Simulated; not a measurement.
# V_O (−1) in a 81-atom cell of Li2O (Fm-3m), part 2 of 2

Aim: the structure, spin and electronic states of V_O in Li2O (Fm-3m) with charge −1. The model is a cell of 81 host atoms with 1 O taken out.

Plane-wave PAW DFT, PBEsol and r2SCAN; relaxation and single points of a defect supercell at fixed charge in a uniform background.

So far: Starting point; Geometry, PBEsol.

## (2) Geometry, PBEsol (continued)

Level of this step: plane-wave PAW DFT, PBEsol; relaxation of all atoms of a defect supercell at fixed charge in a uniform background; PAW set soft_1.

The steps of the relaxation:

| step | energy less that of the first step (eV) | largest force component (eV/Å) |
| --- | --- | --- |
| 1 | 0.0000 | 0.6432 |
| 2 | -0.5318 | 0.3682 |
| 3 | -0.8430 | 0.0620 |
| 4 | -0.8471 | 0.0312 |
| 5 | -0.8476 | 0.0299 |
| 6 | -0.8491 | 0.0050 |

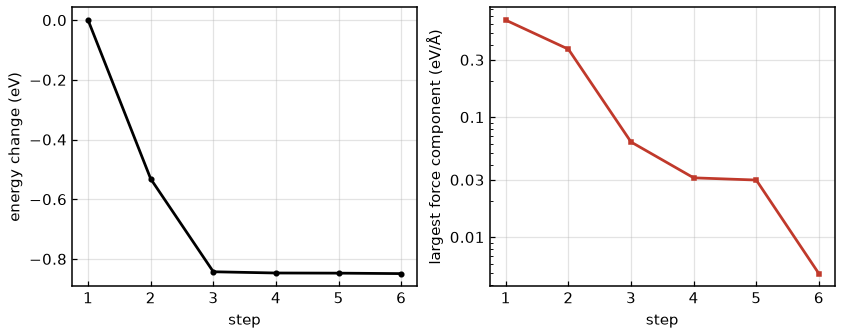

Energy and largest force along the relaxation.

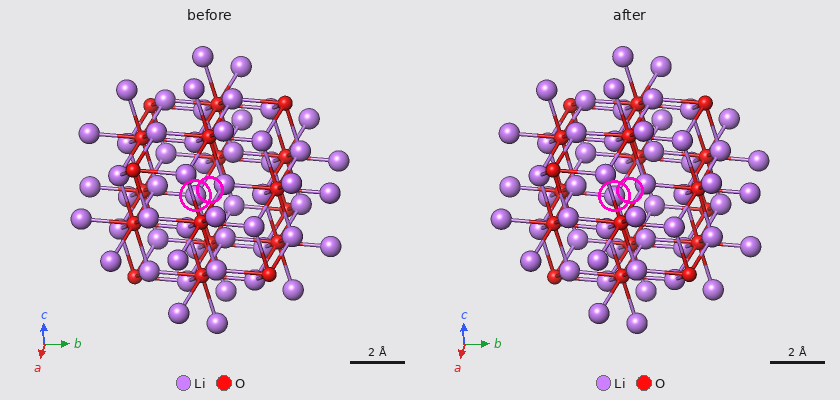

Before and after: the atoms that start within 5 Å of the centre. Li31, which moves most, is ringed if it is among them. A ring with no atom in it marks the empty centre.

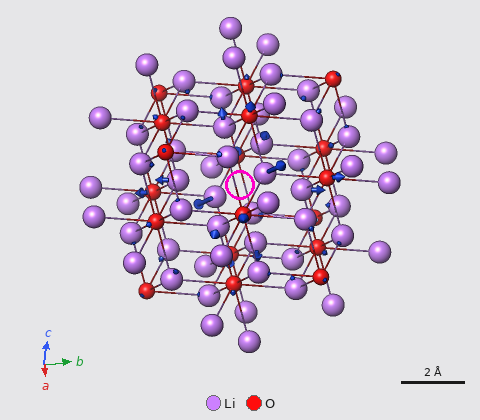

Displacements in the relaxation from the typed sites near the centre, exaggerated, the mean shift taken out; the longest in the cell stands for 0.14 Å. A ring marks the centre wherever it is empty.

The atoms that moved most (Å, from the sites as typed, ahead of the random displacement, the mean shift of all atoms taken out):

```csv
atom,dx,dy,dz,length
Li31,-0.080,-0.080,-0.081,0.139
Li71,0.079,0.079,0.079,0.137
O63,-0.036,0.001,-0.036,0.050
Li40,0.033,-0.019,0.033,0.050
O80,0.035,-0.001,0.035,0.050
O66,0.035,0.036,0.000,0.050
O45,0.000,-0.036,-0.035,0.050
O18,-0.001,0.035,0.035,0.050
```

The largest force component ends at 0.0050 eV/Å, within the tolerance of 0.02 eV/Å. The energy fell by 0.85 eV, counted from the randomly displaced start.

Neighbours of the ideal centre at the end:

```csv
atom,distance (Å)
Li68,2.025
Li58,2.027
Li62,2.030
Li40,2.030
Li44,2.030
Li34,2.031
Li71,2.118
Li31,2.123
```

## (3) Single point

The relaxed structure is kept and the sampling changed to a 2×2×2 shifted mesh. This run also reports how far each state near the gap is spread, and the spin density at the nuclei.

The sampling is now a 2×2×2 shifted mesh.

qm1_M1.point/input.yaml reads:

```yaml
crystal:
  checkpoint: "../qm1_M1.relax.run"
  host: checkpoint
total_charge: -1
basis:
  ecutwfc: 420
  xc_grid: 2
hamiltonian:
  xc: pbesol
  pseudopotentials: { kind: paw, paw: { folder: soft_1 }, xc_functional: pbe }
kpoints:
  mp_grid: { grid: [2, 2, 2], shift: [0.5, 0.5, 0.5] }
magnetization:
  spin_polarized: true
  initial_magnetization: 1
  spin_locking: { lock_magnetization: hard }
scf:
  occupations: { method: fermi_dirac, width: 0.01 }
  max_iter: 100
output:
  forces: true
  eigenvalues: true
  charged_corrections:
    epsilon: 2.94
    static_epsilon: 7.44
    defect_position: [0.666667, 0.333333, 0.666667]
  eigenstates: { localisation: true }
  populations: true
  efg: {}
checkpoint:
  read: "../qm1_M1.relax.run"
  write: "../qm1_M1.point.run"
  compress: false
  write_wavefunctions: false
  write_every: 100000
```

Command:

```
$ dft run input.yaml --threads 4 --pin off --max-ram 7536MiB --backend cpu --events-out ev --progress --plain --runs-dir out
```

Numbers of over 12 decimals in the logs are rounded to 6 here.

Output:

```text
[...]
crystal.checkpoint: the structure is that of <dir>, a `relax` run, at its step 6: its result, under pbesol at a charge of -1 e; 80 atoms read, 0 with a starting moment; crystal.structure_sha256 for this input is
[...]
Crystal: 80 atoms, lattice volume = 647.690 Å³
Basis set: ecut = 420 eV, 12627 PW (Γ), exchange–correlation on 144×144×144 points (8 copies of the dense FFT grid, shifted against one another)
Bands: 240, of which v1, the nominal top of the filled ones, is band 160 counted from 1 (159 counted from 0)
Symmetry: 1 space group operations
[...]
k-points: 4 of 8 (time reversal used)
[...]
Stability of the state it starts from, as read at its close in the collinear treatment: not read negative (Ritz values of 1 − χ₀K, real part plus size of imaginary part, from 1.1 to 1.2, by its mixing steps under no symmetry); [...]
Starting moments: Σ|m| = 1 μB on 80 of 80 sites; this step starts from the density that it was given
[...]
iter 1 solved again at ethr=1.47e-5 eV; its pass at ethr=3.10e-3 eV (dr2=4.67e-2 eV) is discarded
[...]
SCF iter  10: F=-25613.891907 eV  HF=-25613.891907 eV  |F-HF|=1.09e-11  |Δ(HF+E_count)|=   1.68e-9  Δρ=4.98e-8 (↑4.98e-8 ↓4.90e-8)  dr2=5.04e-11  dr2_m=4.68e-12  M=1.000 μB ∫|m|=1.146 μB  ethr=1.00e-12  ⟨swp⟩=2.0  Hψ=3224  notcnv=0
SCF 1 converged in 10 iterations: F = -25613.891907 eV  dr2 = 5.04e-11
[...]
SCF converged after 10 iterations
[...]
Magnetization: 1.0000 μB (160.0000 up, 159.0000 down)
Absolute magnetization: 1.1486 μB (∫|ρ↑−ρ↓|, with the PAW one-centre terms)
[...]
Per-site moments (μB) at R_I (Å): [(0.00290947, 0.809630), (0.00299659, 0.811067), (-0.00316059, 0.810973), [... 77 left out ...]
Free energy (F): -25613.891907 eV
[...]
Internal energy: -25613.891904 eV  (E = F + TS)
E sigma→0 (E₀):  -25613.891906 eV
Entropy (-TS):   -0.000003 eV (-0.000 meV/atom)
Fermi energy:    7.998339 (↑ 8.093447, ↓ 6.777495) eV
[...]
--- Forces (eV/Å), atoms counted from 1 ---
  atom   1  Li    -0.00716216     0.04377129    -0.00543705
  atom   2  Li    -0.01106951    -0.05013769    -0.01052162
  [... 12 atoms left out ...]
  atom  15  O      0.04051236    -0.00408700    -0.04153716
  [... 15 atoms left out ...]
  atom  31  Li     0.04471402     0.04448044     0.04606431
  [... 2 atoms left out ...]
  atom  34  Li     0.06302185     0.06516924    -0.00760737
  [... 5 atoms left out ...]
  atom  40  Li     0.05957982    -0.00685517     0.05977771
  [... 3 atoms left out ...]
  atom  44  Li     0.00789227    -0.06570897    -0.06218901
  [... 13 atoms left out ...]
  atom  58  Li    -0.00689239     0.06249977     0.06243696
  [... 3 atoms left out ...]
  atom  62  Li    -0.06213846     0.00804175    -0.06337811
  [... 5 atoms left out ...]
  atom  68  Li    -0.06204032    -0.06469274     0.00817071
  [... 2 atoms left out ...]
  atom  71  Li    -0.04334336    -0.04338699    -0.04279502
  [... 5 atoms left out ...]
  atom  77  O     -0.00329047     0.04234560    -0.03975914
  [... 3 atoms left out ...]
  max |Σ_I F_I| component: 5.41e-7 eV/Å
--- PAW observables at the nuclei: V_zz in 10²¹ V/m², potentials from the cell's mean, atoms counted from 1 ---
  [... 28 lines on atoms farther from the defect left out ...]
  atom  15  O  V_zz =    -0.209702   η = 0.6293   by run symmetry: allowed
            electrostatic potential = -618.842610 V   contact ρ = 2145.343519 e/Å³   contact ρ_s (e/Å³): all electrons +0.124927, valence +0.116444
  [... 30 lines on atoms farther from the defect left out ...]
  atom  31  Li V_zz =    +0.083714   η = 0.0083   by run symmetry: allowed
[...]
atom  34  Li V_zz =    +0.053425   η = 0.3752   by run symmetry: allowed
[...]
atom  40  Li V_zz =    +0.054884   η = 0.3842   by run symmetry: allowed
[...]
atom  44  Li V_zz =    +0.052637   η = 0.3825   by run symmetry: allowed
[...]
atom  58  Li V_zz =    +0.054116   η = 0.3797   by run symmetry: allowed
[...]
atom  62  Li V_zz =    +0.053401   η = 0.3814   by run symmetry: allowed
[...]
atom  68  Li V_zz =    +0.052357   η = 0.3878   by run symmetry: allowed
[...]
atom  71  Li V_zz =    +0.082596   η = 0.0026   by run symmetry: allowed
[...]
atom  77  O  V_zz =    -0.210818   η = 0.6246   by run symmetry: allowed
[...]
--- Charged-cell corrections in eV (Makov–Payne, q = -1.000 e, ε = 2.940 of the electrons, 7.440 with the ions) ---
[...]
E_corr1          = +0.817507  (monopole, q²α_M/2εL)
  F Makov-Payne    = n/a  (the rows are of the electrons' constant alone; dft place-levels tells what screens the charge)
[...]
--- Band table (eV; the first three rows and the last of 8) ---
[...]
[... further k-points left out ...]
--- Löwdin populations: 80 sites ---
  site symbol       q [e]    m [muB]
     0     Li      2.2861     0.0037
     1     Li      2.2869     0.0042
  [... 12 atoms left out ...]
    14      O      7.2848    -0.0028
  [... 15 atoms left out ...]
    30     Li      2.4030     0.0308
  [... 2 atoms left out ...]
    33     Li      2.4096     0.0158
  [... 5 atoms left out ...]
    39     Li      2.4091     0.0160
  [... 3 atoms left out ...]
    43     Li      2.4101     0.0158
  [... 13 atoms left out ...]
    57     Li      2.4093     0.0158
  [... 3 atoms left out ...]
    61     Li      2.4100     0.0160
  [... 5 atoms left out ...]
    67     Li      2.4102     0.0158
  [... 2 atoms left out ...]
    70     Li      2.4036     0.0308
  [... 5 atoms left out ...]
    76      O      7.2847    -0.0028
  [... 3 atoms left out ...]
  spilling = 0.016437 (of n_electrons = 319.000000)
```

Elapsed: 2.4 min, on 4 threads of Arm Neoverse V1, shared host; peak memory 3.4 GiB.

Reading the cycles: dr2 is the Hartree energy of the density residual (eV), the measure of convergence; HF is the Harris–Foulkes estimate of the energy, which meets the free energy F at convergence.

Under PBEsol at a 2×2×2 shifted mesh the largest force component on this structure is 0.15 eV/Å, so it isn't at rest in these settings.

From eigenstates.tsv, first k-point; energies on the run's zero. The participation number counts the atoms that a state is spread over, of 80; bands count from 0.

```
spin  band  energy (eV)  occupation  participation  largest share on  share
down   153        2.503        1.00           31.2               O21   0.06
down   154        2.503        1.00           31.3               O33   0.06
down   155        2.505        1.00           29.3               O33   0.06
down   156        2.698        1.00           30.4               O60   0.05
down   157        2.698        1.00           30.3               O42   0.04
down   158        5.471        1.00           11.9              Li68   0.11
down   159        8.201        0.00           54.3              Li31   0.05
down   160        8.396        0.00           73.8              Li31   0.02
down   161        8.425        0.00           73.5              Li34   0.02
down   162        8.426        0.00           73.6              Li62   0.02
down   163        8.690        0.00           45.3              Li40   0.05
  up   154        2.502        1.00           31.3               O21   0.06
  up   155        2.502        1.00           31.3               O33   0.06
  up   156        2.699        1.00           30.3               O60   0.05
  up   157        2.699        1.00           30.3               O42   0.05
  up   158        5.351        1.00           12.3              Li44   0.10
  up   159        7.996        1.00           48.2              Li31   0.06
  up   160        8.275        0.00           73.4              Li70   0.02
  up   161        8.276        0.00           71.2              Li68   0.02
  up   162        8.277        0.00           71.4              Li62   0.03
  up   163        8.508        0.00           44.4              Li44   0.06
  up   164        8.508        0.00           44.4              Li40   0.06
```

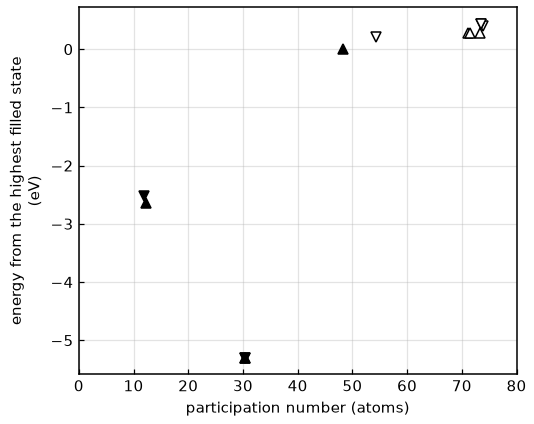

States next to the filling edge at the first k-point: energy against spread. Filled marks are occupied, open marks empty; triangles up and down are the spins.

Under PBEsol at the first k-point of a 2×2×2 shifted mesh, the highest filled state is spin up, spread over 48 of 80 atoms, and the lowest empty one, 0.21 eV above it, is spin down, spread over 54 of 80 atoms.

Valence electrons by atom (Löwdin), nearest atoms first, with the excess over far atoms of the same element, which can also hold differences between inequivalent host sites (the log counts sites from 0):

```csv
atom,distance from the centre (Å),electrons,excess
Li68,2.03,2.410,0.123
Li58,2.03,2.409,0.122
Li62,2.03,2.410,0.123
Li40,2.03,2.409,0.122
Li44,2.03,2.410,0.123
Li34,2.03,2.410,0.122
Li71,2.12,2.404,0.116
Li31,2.12,2.403,0.116
```

The atoms' spheres hold 0.13 of the 1 μB, none over 0.01 μB.

Contact couplings A = (2/3) μ0 ge μB gN μN ρs / (2S h), for each element's most abundant magnetic isotope:

```csv
atom,isotope,distance from the centre (Å),contact spin density (e/Å³),A (MHz)
O21,17O,5.60,0.237,-21.3
O33,17O,5.60,0.237,-21.3
O63,17O,3.29,0.230,-20.6
O80,17O,3.29,0.229,-20.6
O66,17O,3.29,0.228,-20.5
O45,17O,3.29,0.228,-20.5
O69,17O,3.29,0.228,-20.5
O18,17O,3.28,0.228,-20.5
Li71,7Li,2.12,0.0548,14.1
Li31,7Li,2.12,0.0547,14.1
```

## (4) Single point, r2SCAN

r2SCAN on the same structure is run to see how far the result rests on the functional, though not on the errors that semilocal functionals share; the sampling changes too, to one point at (¼, ¼, ¼), so differences hold both changes. This run also reports how far each state near the gap is spread, and the spin density at the nuclei.

The sampling is now one point at (¼, ¼, ¼).

qm1_M1.r2scan/input.yaml reads:

```yaml
crystal:
  checkpoint: "../qm1_M1.relax.run"
  host: checkpoint
total_charge: -1
basis:
  ecutwfc: 500
  xc_grid: 2
hamiltonian:
  xc: r2scan
  pseudopotentials: { kind: paw, paw: { folder: soft_1 } }
kpoints:
  mp_grid: { grid: [1, 1, 1], shift: [0.25, 0.25, 0.25] }
magnetization:
  spin_polarized: true
  initial_magnetization: 1
  spin_locking: { lock_magnetization: hard }
scf:
  occupations: { method: fermi_dirac, width: 0.01 }
  max_iter: 100
output:
  forces: true
  eigenvalues: true
  charged_corrections:
    epsilon: 2.94
    static_epsilon: 7.44
    defect_position: [0.666667, 0.333333, 0.666667]
  eigenstates: { localisation: true }
  populations: true
  efg: {}
checkpoint:
  write: "../qm1_M1.r2scan.run"
  compress: false
  write_wavefunctions: false
  write_every: 100000
```

Output:

```text
[...]
Warning: This run holds its total moment fixed (magnetization.spin_locking.lock_magnetization: hard) and mixes its density by anderson or broyden (scf.mixing.algorithm, typed or taken by auto). [...]
[...]
Crystal: 80 atoms, lattice volume = 647.690 Å³
Basis set: ecut = 500 eV, 16457 PW (Γ), exchange–correlation on 144×144×144 points (8 copies of the dense FFT grid, shifted against one another)
Bands: 240, of which v1, the nominal top of the filled ones, is band 160 counted from 1 (159 counted from 0)
Symmetry: 1 space group operations
[...]
k-points: 1
[...]
Starting moments: Σ|m| = 1 μB on 80 of 80 sites
[...]
E_corr1          = +0.817507  (monopole, q²α_M/2εL)
[...]
--- Band table (eV) ---
[...]
--- Löwdin populations: 80 sites ---
  site symbol       q [e]    m [muB]
     0     Li      2.2686     0.0017
     1     Li      2.2713     0.0042
[...]
14      O      7.3300    -0.0033
[...]
30     Li      2.4727     0.1341
[...]
33     Li      2.4059     0.0180
[...]
39     Li      2.4080     0.0208
[...]
43     Li      2.4064     0.0179
[...]
57     Li      2.4056     0.0179
[...]
61     Li      2.4088     0.0209
  [... 5 atoms left out ...]
    67     Li      2.4066     0.0178
  [... 2 atoms left out ...]
    70     Li      2.4734     0.1341
  [... 5 atoms left out ...]
    76      O      7.3302    -0.0032
  [... 3 atoms left out ...]
  spilling = 0.014435 (of n_electrons = 319.000000)
[key lines of the parts left out:]
SCF converged after 18 iterations
Magnetization: 1.0000 μB (160.0000 up, 159.0000 down)
Free energy (F): -25937.425490 eV
Fermi energy:    8.602815 (↑ 8.606289, ↓ 7.350990) eV
```

Elapsed: 95 s, on 4 threads; peak memory 2.5 GiB; 6.3 min of CPU time.

Under r2SCAN at one point at (¼, ¼, ¼) the largest force component on this structure is 0.13 eV/Å, so it isn't at rest in these settings.

Under r2SCAN at one point at (¼, ¼, ¼), the highest filled state is spin up, spread over 35 of 80 atoms, and the lowest empty one, 0.43 eV above it, is spin down, spread over 71 of 80 atoms.

The atoms' spheres hold 0.22 of the 1 μB, none over 0.02 μB.

Isotropic hyperfine couplings from the contact spin densities (Fermi contact term with core polarisation, no dipolar part), the largest:

```
atom  isotope  distance from the centre (Å)  contact spin density (e/Å³)  A (MHz)
Li71      7Li                          2.12                        0.258     66.5
Li31      7Li                          2.12                        0.258     66.4
 O63      17O                          3.29                        0.483    -43.4
 O80      17O                          3.29                        0.480    -43.1
 O66      17O                          3.29                        0.460    -41.3
```

From the caveats of place-levels on the PBEsol run of this state at a 2×2×2 shifted mesh, each cut to its opening words:

- charge −1 (1 μB): it parts from the run at its places by a charge that spreads by about 2.6 Å along one vector (1.4 Å or more is wide), by its potential at epsilon 2.94, taken [...]
- charge −1 (1 μB): a band-filling correction moves a carrier to the host's band edge, which changes its energy by -0.378 eV
- charge −1 (1 μB): its alignment with the host at atomic sites is doubtful: the mean over the far sites moves by +0.0810 eV from their farther parts to their nearer, more than [...]
- charge −1 (1 μB): the host's ions (past the first shell or, of a walk that freed a part, those that it held) aren't shown at rest: they stand up to 0.050 Å off their sites, 1.00 [...]
- charge −1 (1 μB): its displacements don't fall off away from the defect: farther atoms stand 0.015 Å off the host's places

## (5) Results

| Property | Result |
| --- | --- |
| charge | −1 |
| total moment | 1.00 μB, locked in the input |
| energy gained in the first finished relaxation of this state as set up | 0.85 eV, from the randomly displaced start |
| largest displacement from the ideal sites (PBEsol) | 0.14 Å |
| atoms nearest to the centre (PBEsol) | Li 2.03, Li 2.03, Li 2.03, Li 2.03, Li 2.03, Li 2.03 Å |
| highest filled state at the first k-point (PBEsol, 2×2×2 shifted mesh) | spin up, spread over 48 of 80 atoms |
| lowest empty state at the first k-point (PBEsol, 2×2×2 shifted mesh) | 0.21 eV above it, spin down, spread over 54 of 80 atoms |
| highest filled state at the first k-point (r2SCAN, one point at (¼, ¼, ¼)) | spin up, spread over 35 of 80 atoms |
| lowest empty state at the first k-point (r2SCAN, one point at (¼, ¼, ¼)) | 0.43 eV above it, spin down, spread over 71 of 80 atoms |

In words: At charge −1 the cell relaxes by 0.85 eV from its start (a figure that depends in part on that start) in its first finished relaxation; after the last one (PBEsol) atoms stand up to 0.14 Å from the ideal sites; at the first k-point (PBEsol, 2×2×2 shifted mesh) the highest filled state is spread over 48 of 80 atoms and the lowest empty one lies 0.21 eV above it. place-levels (PBEsol) holds charge −1 at 1 μB, and puts (0/−1) at 5.02 eV (with band filling) above the valence top, with a gap of 4.88 eV. The energy fell by 0.849 eV from the randomly displaced start; against the sites as typed, Li31 ends farthest off, by 0.14 Å, once the mean shift is taken out. Under PBEsol at a 2×2×2 shifted mesh the largest force component on this structure is 0.15 eV/Å, so it isn't at rest in these settings. Against a neutral run at the same places, place-levels reads the difference in charge as wide (2.61 Å where it is widest against the cell, wide from 1.37 Å); the carrier so read can be that of either run. Under PBEsol at a 2×2×2 shifted mesh, the place-levels run that reads this state adds a band-filling term of -0.38 eV, which it does where it finds carriers beyond a band edge of the host. Under PBEsol the spin or a carrier reads as spread out; as far as it is, those hyperfine couplings shrink as the cell grows and aren't those of a centre alone. Under r2SCAN at one point at (¼, ¼, ¼), the place-levels run that reads this state adds a band-filling term of -0.36 eV, which it does where it finds carriers beyond a band edge of the host. Under r2SCAN the spin or a carrier reads as spread out; as far as it is, those hyperfine couplings shrink as the cell grows and aren't those of a centre alone. Limits (PBEsol results): PBEsol makes the gap too small and tends to spread out bound carriers; force components of up to 0.15 eV/Å remain in a run at the final settings.

[Logs are printed without paths, hosts, clocks, repeated set-up lines and the standing remarks that a program may print on its own settings, such as how far it seeks lower states.]

[Hosts, paths, dates, database ids (printed as entryN), source tags and the programs' standing remarks are cut or masked in the printed files.]

[A defect's name tells the site on which it was built; relaxed atoms can leave that site.]

[For some hosts the program warned that the k-mesh of the response run may be too coarse for force constants and the static dielectric constant; such warnings are not shown here.]
